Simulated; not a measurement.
# CaPd₂As₂: phonon widths from electron–phonon coupling

CaPd₂As₂, tetragonal, space group I4/mmm (No. 139), with a = 4.277 Å and c = 10.128 Å. Computed with PBEsol: phonons by linear response on 4 × 4 × 4 wavevectors and couplings interpolated to a 20 × 20 × 20 mesh, at the computed lattice constants. The area of each dot shows the half width of that phonon.

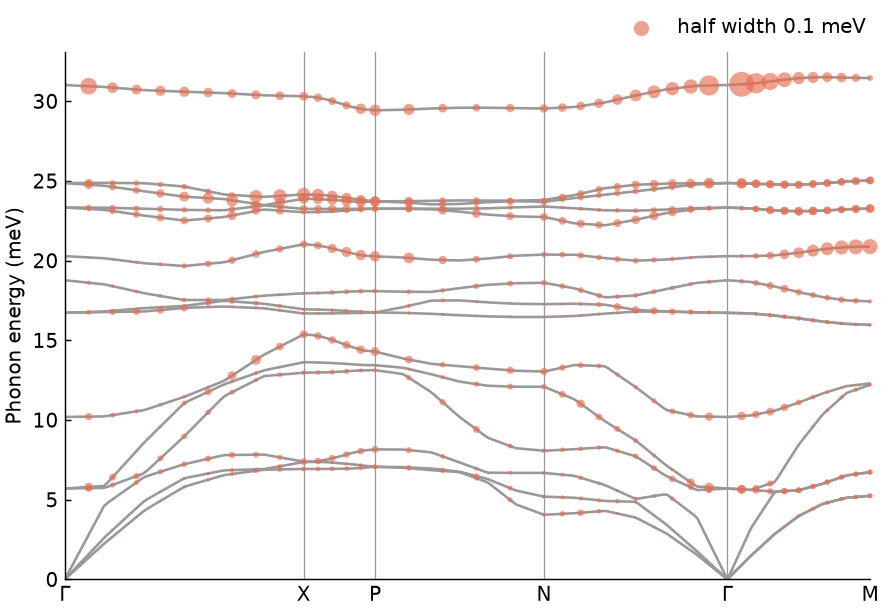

Phonons decay into electron–hole pairs, which gives them a width. The largest half width on these lines is 0.27 meV, for a phonon of 31.1 meV between Γ and M, about 10 % of the way from Γ. Dots stand at the 39 wavevectors for which widths are at hand; bare stretches of the lines say nothing on damping. Summed over the whole zone the coupling constant is λ = 0.53. Halving the mesh of the coupling within this run changes λ by 4 %, so it is settled no better than that.

The run (DFPT phonons and electron-phonon coupling, PBEsol, CaAs2Pd2, 5 atoms, k-mesh 12×12×12, cutoff 420 eV, q-mesh 4×4×4, dense mesh 20×20×20) took 4.4 min on 1 × NVIDIA GB200 with 16 threads of Arm Neoverse V2, shared host.
